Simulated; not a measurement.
# SrTiO3 (Tausonite): which magnetic order is lowest

Wanted: the moments of SrTiO3 (Tausonite) and the energy of each order that was tried.

Calculated with an electronic-structure code; PBE with U = 3 eV on Ti d; plane-wave spin-polarised DFT, collinear, PAW, self-consistent single point; PAW set soft_1.

## Step 1: Starting point

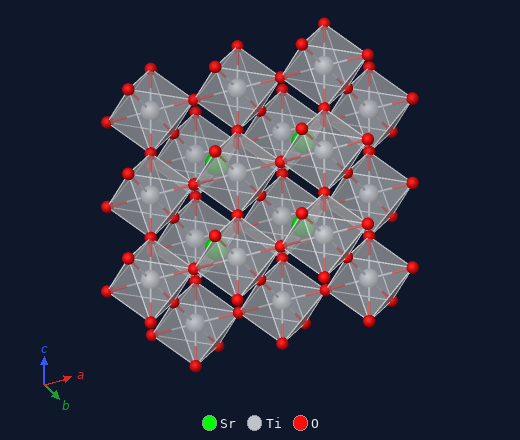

The cell as given, from a free direction (strontium green, titanium light grey, oxygen red). 2×1×2 cells are drawn. Some periodic images of atoms are drawn too.

## Step 2: Order 1, typed as ferro +

The first start has every moment pointing the same way.

input.yaml

```yaml
crystal:
  lattice:
    - [3.90528, 0.0, 0.0]
    - [0.0, 3.90528, 0.0]
    - [0.0, 0.0, 3.90528]
  atoms:
    - { symbol: Sr, position: [0.5, 0.5, 0.5] }
    - { symbol: Ti, position: [0.0, 0.0, 0.0], spin: 1.0 }
    - { symbol: O, position: [0.5, 0.0, 0.0] }
    - { symbol: O, position: [0.0, 0.5, 0.0] }
    - { symbol: O, position: [0.0, 0.0, 0.5] }
magnetization:
  spin_polarized: true
kpoints:
  mp_grid: { grid: [6, 6, 6] }
hamiltonian:
  xc: pbe
  hubbard:
    sites: [{ species: Ti, l: d, u_eff: 3.0 }]
    projectors: ortho-atomic
  pseudopotentials: { kind: paw, paw: { folder: soft_1 } }
scf:
  occupations: { method: fermi_dirac, width: 0.05 }
checkpoint:
  write: ground.run
  compress: false
  write_wavefunctions: false
  write_every: 100000
output:
  write_density: true
  write_potential: true
  elf: true
  volumetric_format: npy
```

Command:

```sh
> dft run input.yaml --threads 4 --pin off --max-ram 8192MiB --backend cpu --events-out ev --progress --plain --runs-dir out
```

Numbers of over 12 decimals in the logs are rounded to 6 here.

The program printed:

```text
Engine: dft, x86_64-unknown-linux-gnu
Pseudopotentials: kind: paw
Pseudopotential: Sr, paw, valence charge 10, recommended cutoff 420 eV (normal), soft_1/Sr.paw
Pseudopotential: Ti, paw, valence charge 12, recommended cutoff 420 eV (normal), soft_1/Ti.paw
Pseudopotential: O, paw, valence charge 6, recommended cutoff 420 eV (normal), soft_1/O.paw
Functional definition: PBE
  parameter kappa = 0.804
  parameter beta = 0.066725
  exchange = pbe_x(kappa = kappa, mu = beta*pi^2/3)
  correlation = pbe_c(beta = beta)
Crystal: 5 atoms, lattice volume = 59.560 Å³
Basis set: ecut = 420 eV, 1189 PW (Γ)
Bands: 26, of which v1, the nominal top of the filled ones, is band 20 counted from 1 (19 counted from 0)
Symmetry: 48 space group operations
Space group: Pm-3m (ITA 221), of the structure as read, at distance tolerance 3.9e-5 Å
Magnetic group: BNS 221.92 (UNI 1594), of the structure as read, at distance tolerance 3.9e-5 Å
k-points: 20 of 216
Non-local potential: Sr, projectors of the file, l = 0: 3, l = 1: 2, l = 2: 2
Non-local potential: Ti, projectors of the file, l = 0: 3, l = 1: 2, l = 2: 3, l = 3: 1
Non-local potential: O, projectors of the file, l = 0: 2, l = 1: 2, l = 2: 1
PAW form: soft (Blöchl's): semilocal exchange-correlation on the pseudo side does not see the compensation charge
PAW one-centre angular grid: Sr, 110 points (default); XC on 64 Gauss nodes
PAW one-centre angular grid: Ti, 590 points (default); XC on 64 Gauss nodes
PAW one-centre angular grid: O, 110 points (default); XC on 64 Gauss nodes
Initial density: superposition of atomic densities (chi_scale 0.1, normalization cell, long waves kept (reshape's long-wave potential 0.00 eV rms))
Starting moments: Σ|m| = 1 μB on 1 of 5 sites
Initial wavefunctions: pseudopotential atomic-orbital guess
Functional: x = pbe(κ = 0.804, μ = 0.219515), c = pbe(β = 0.066725)
SCF iter   1: F=—  HF=-7751.894271 eV  |F-HF|=—  |Δ(HF+E_count)|=         —  Δρ=5.32e-2 (↑5.32e-2 ↓3.15e-2)  dr2=2.35e0  dr2_m=5.79e-1  M=0.000 μB ∫|m|=0.324 μB  β_m=0.30  ethr=3.10e-3  ⟨swp⟩=7.8  Hψ=5385  notcnv=0
preconditioner: auto → Resta (q_TF=auto, 2.553 Å⁻¹)  ε∞=4.7  [insulator: Δε(μ)=2.458 eV  Ē_g=13.620 eV  σ=0.050 eV  W_gap=1.00  n_scr=18 (ndim 8)  ℏωp=26.4 eV  f_vac=0.000  D(μ)=0.00/eV (n_scr^D=0)  ε∞_Penn≈4.7]
spin=Collinear: Resta preconditioning applied to the charge; magnetization (m = ρ↑ − ρ↓) channel mixes plain (no charge-response kernel on spin).
SCF iter   2: F=—  HF=-7751.773133 eV  |F-HF|=—  |Δ(HF+E_count)|=   1.21e-1  Δρ=3.41e-2 (↑3.41e-2 ↓2.51e-2)  dr2=8.76e-1  dr2_m=2.92e-1  M=0.000 μB ∫|m|=0.303 μB  β_m=0.30  ethr=3.10e-3  ⟨swp⟩=2.1  Hψ=1541  notcnv=0  defer=66
SCF iter   3: F=—  HF=-7751.749064 eV  |F-HF|=—  |Δ(HF+E_count)|=   2.41e-2  Δρ=2.06e-2 (↑1.71e-2 ↓2.06e-2)  dr2=1.57e-1  dr2_m=1.49e-1  M=0.000 μB ∫|m|=0.279 μB  β_m=0.30  ethr=2.19e-3  ⟨swp⟩=2.8  Hψ=2000  notcnv=0  defer=70
SCF iter   4: F=—  HF=-7751.795114 eV  |F-HF|=—  |Δ(HF+E_count)|=   4.60e-2  Δρ=1.36e-2 (↑1.26e-2 ↓1.36e-2)  dr2=2.65e-2  dr2_m=8.57e-2  M=0.000 μB ∫|m|=0.224 μB  β_m=0.30  ethr=3.93e-4  ⟨swp⟩=2.4  Hψ=1891  notcnv=0  defer=69
SCF iter   5: F=—  HF=-7751.829962 eV  |F-HF|=—  |Δ(HF+E_count)|=   3.48e-2  Δρ=1.14e-2 (↑7.91e-3 ↓1.14e-2)  dr2=1.71e-2  dr2_m=4.80e-2  M=0.000 μB ∫|m|=0.189 μB  β_m=0.30  ethr=6.62e-5  ⟨swp⟩=2.2  Hψ=1817  notcnv=0  defer=69
SCF iter   6: F=—  HF=-7751.844798 eV  |F-HF|=—  |Δ(HF+E_count)|=   1.48e-2  Δρ=7.88e-3 (↑7.88e-3 ↓6.74e-3)  dr2=1.14e-3  dr2_m=2.89e-2  M=0.000 μB ∫|m|=0.150 μB  β_m=0.30  ethr=4.28e-5  ⟨swp⟩=2.5  Hψ=1896  notcnv=0  defer=68
SCF iter   7: F=—  HF=-7751.853950 eV  |F-HF|=—  |Δ(HF+E_count)|=   9.15e-3  Δρ=6.08e-3 (↑5.06e-3 ↓6.08e-3)  dr2=9.65e-4  dr2_m=1.69e-2  M=0.000 μB ∫|m|=0.125 μB  β_m=0.30  ethr=2.86e-6  ⟨swp⟩=2.1  Hψ=1984  notcnv=0  defer=68
Mixer restart at iter 7: flushing history
spin-set hold released at iteration 7 (site moments contracting): the magnetisation degrees of freedom join the quasi-Newton model from the next iteration; the mixer history was flushed
SCF iter   8: F=—  HF=-7751.858968 eV  |F-HF|=—  |Δ(HF+E_count)|=   5.02e-3  Δρ=4.49e-3 (↑4.18e-3 ↓4.49e-3)  dr2=1.53e-4  dr2_m=1.02e-2  M=0.000 μB ∫|m|=0.103 μB  β_m=0.65  ethr=2.41e-6  ⟨swp⟩=2.0  Hψ=1350  notcnv=0  defer=68
SCF iter   9: F=—  HF=-7751.867312 eV  |F-HF|=—  |Δ(HF+E_count)|=   8.34e-3  Δρ=1.69e-3 (↑2.69e-4 ↓1.69e-3)  dr2=1.90e-3  dr2_m=3.21e-4  M=0.000 μB ∫|m|=0.024 μB  β_m=0.58  ethr=3.82e-7  ⟨swp⟩=2.9  Hψ=2053  notcnv=0  defer=68
SCF iter  10: F=—  HF=-7751.867112 eV  |F-HF|=—  |Δ(HF+E_count)|=   1.99e-4  Δρ=6.02e-4 (↑6.02e-4 ↓4.28e-4)  dr2=3.30e-5  dr2_m=1.41e-4  M=0.000 μB ∫|m|=0.014 μB  β_m=0.79  ethr=3.82e-7  ⟨swp⟩=2.4  Hψ=1998  notcnv=0  defer=68
SCF iter  11: F=—  HF=-7751.867202 eV  |F-HF|=—  |Δ(HF+E_count)|=   8.97e-5  Δρ=1.36e-4 (↑9.41e-5 ↓1.36e-4)  dr2=1.68e-6  dr2_m=6.83e-6  M=0.000 μB ∫|m|=0.003 μB  β_m=0.88  ethr=8.24e-8  ⟨swp⟩=2.1  Hψ=1698  notcnv=0  defer=68
SCF iter  12: F=—  HF=-7751.867207 eV  |F-HF|=—  |Δ(HF+E_count)|=   4.49e-6  Δρ=2.18e-5 (↑2.18e-5 ↓1.13e-5)  dr2=2.90e-7  dr2_m=6.31e-8  M=0.000 μB ∫|m|=0.000 μB  β_m=0.79  ethr=4.21e-9  ⟨swp⟩=2.5  Hψ=1878  notcnv=0  defer=68
iter 13 did not close the SCF: its close was put off for a magnetic moment that had not settled (scf_convergence_deferred on its scf_iter line)
SCF iter  13: F=-7751.867206 eV  HF=-7751.867206 eV  |F-HF|=1.06e-9  |Δ(HF+E_count)|=   5.85e-8  Δρ=4.34e-6 (↑2.84e-6 ↓4.34e-6)  dr2=1.01e-8  dr2_m=4.85e-9  M=-0.000 μB ∫|m|=0.000 μB  β_m=0.89  ethr=2.50e-10  ⟨swp⟩=9.8  Hψ=3716  notcnv=0
iter 14 did not close the SCF: its close was put off for a magnetic moment that had not settled (scf_convergence_deferred on its scf_iter line)
SCF iter  14: F=-7751.867206 eV  HF=-7751.867206 eV  |F-HF|=5.82e-11  |Δ(HF+E_count)|=   6.20e-9  Δρ=3.60e-7 (↑3.60e-7 ↓3.00e-7)  dr2=4.73e-11  dr2_m=4.61e-11  M=-0.000 μB ∫|m|=0.000 μB  β_m=0.95  ethr=2.52e-11  ⟨swp⟩=1.0  Hψ=2823  notcnv=0
SCF iter  15: F=-7751.867206 eV  HF=-7751.867206 eV  |F-HF|=9.09e-12  |Δ(HF+E_count)|=  1.00e-10  Δρ=8.49e-8 (↑8.49e-8 ↓8.11e-8)  dr2=1.36e-11  dr2_m=6.50e-13  M=0.000 μB ∫|m|=0.000 μB  ethr=1.00e-12  ⟨swp⟩=1.2  Hψ=2541  notcnv=0
SCF 1 converged in 15 iterations: F = -7751.867206 eV  dr2 = 1.36e-11
  greatest PAW one-centre occupation: 0.999 electrons in one spin orbital (limit 2), on the Ti atom at site 1 (counted from 0), in its partial waves of l = 0
WARN: the starting moments were not kept: the SCF closed with an absolute magnetisation of 5.6e-7 μB, where they sum to 1 μB in size (1 site). That is at most 0.1 of that sum. Measured as dr2_m measures the in/out step, that magnetisation stands 7.1e-14 eV from none, at or under the dr2_threshold of 1.0e-7 eV: it is no larger than a step whose dr2_m would equal this threshold. The system may hold no moment; this SCF  [...]
SCF converged after 15 iterations
Magnetization: 0.0000 μB (20.0000 up, 20.0000 down)
Absolute magnetization: 0.0000 μB (∫|ρ↑−ρ↓|, with the PAW one-centre terms)
Spin contamination: 0.0000 ħ² per cell (⟨S²⟩ above its minimum at these occupations)
Per-site moments (μB) at R_I (Å): [(4.332199578664289e-8, 1.139098), (-6.367190157672745e-8, 0.805464), (1.595735675870243e-8, 0.805464), (1.5957356940310323e-8, 0.805464), (1.595735682962576e-8, 0.805464)]
Free energy (F): -7751.867206 eV
Harris-Foulkes:  -7751.867206 eV  (|F-HF|=9.09e-12)
Internal energy: -7751.867206 eV  (E = F + TS)
E sigma→0 (E₀):  -7751.867206 eV
Fermi energy:    11.219775 eV
--- Per-component energies (eV) ---
  E_band       = -207.624670
  E_kinetic    = 1022.100244
  E_local      = -2451.419700  (includes V_loc(G=0)·N_el)
  E_nonlocal   = 446.105622
  E_hartree    = 848.223883
  E_xc         = -510.765576
  E_vxc        = -581.160647  (∫ρ·V_xc dr)
  E_hubbard    = 2.570803  (on-site DFT+U / exact-exchange correction)
  E_vhub       = 1.763482  (the Hubbard potential's part of the band-sum identity)
  E_paw        = -4217.589795  (= ΣΔE_a)
  E_vpaw       = -341.463800  (= ΣTr[D̂ρ^β])
  E_aug_tail   = 0.002254  (compensation charges beyond the density's cutoff)
  E_ewald      = -2891.094941
  E_smearing   = -0.000000  (= −TS)
  E_closure    = 0.000000  (closes the sum)
  Σ components = -7751.867206   (vs F -7751.867206, Δ=0.00e0)
--- Band table (eV; the first three rows and the last of 40) ---
  k-point 0 ↑: bands = [... 16 lower, 8.9100, 9.7039, 9.7039, 9.7039, 12.3326, 12.3326, 12.3326, 14.2454, ... 2 higher]
  k-point 1 ↑: bands = [... 16 lower, 8.6804, 8.9588, 9.5618, 9.5618, 12.3697, 12.8361, 12.8361, 14.2613, ... 2 higher]
  k-point 2 ↑: bands = [... 16 lower, 8.0921, 8.2788, 9.3853, 9.3853, 12.4467, 13.6863, 13.6863, 14.2802, ... 2 higher]
  k-point 19 ↓: bands = [... 16 lower, 6.4874, 10.0906, 10.0906, 10.0906, 14.6634, 14.6634, 14.6634, 17.0015, ... 2 higher]
Occupation matrices written to <dir>
```

It took 2.2 s on 4 threads of Intel Xeon 6975P-C (Granite Rapids), shared host; peak memory 0.41 GiB.

The site moment vanishes on all atoms.

The run ends non-magnetic by the rule used here (no moment over 0.15 μB; the largest is 0.000).

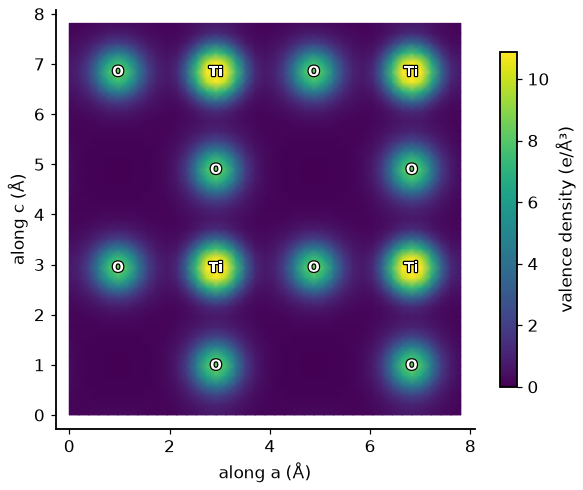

Valence density in the ac plane at fractional y = 0.000, with atoms of Ti and O within 0.2 Å of it. It is the smooth field of the valence electrons, not physical close to the nuclei. The map starts off the cell's origin, so that atoms lie inside it.

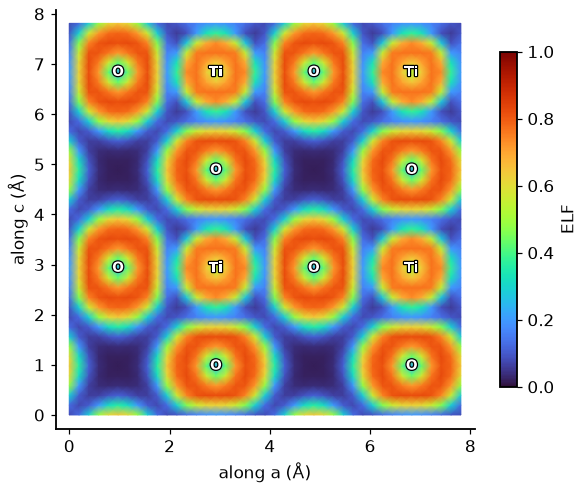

ELF in the ac plane at fractional y = 0.000, with atoms of Ti and O within 0.2 Å of it. It is the smooth field of the valence electrons, not physical close to the nuclei. The map starts off the cell's origin, so that atoms lie inside it.

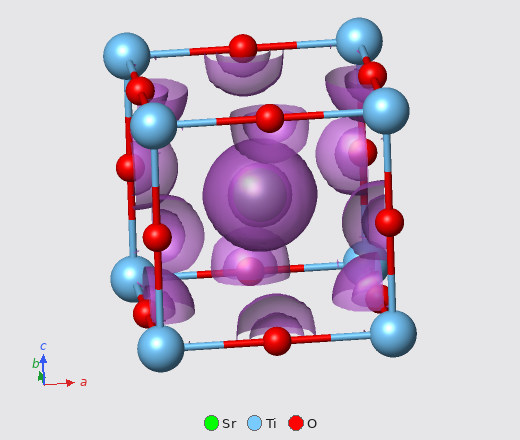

Surface of ELF = 0.78.

[end of part 1 of 2]

[Logs and program files are shortened in this print: banners, set-up blocks, solver, clock and traceback lines can be left out without a mark of their own.]

[Logs are printed without paths, hosts, clocks, repeated set-up lines and the standing remarks that a program may print on its own settings, such as how far it seeks lower states.]

[Hosts, paths, dates, database ids (printed as entryN), source tags and the programs' standing remarks are cut or masked in the printed files.]

[Where a cell is said to come from a database of computed structures, the database is the Materials Project.]
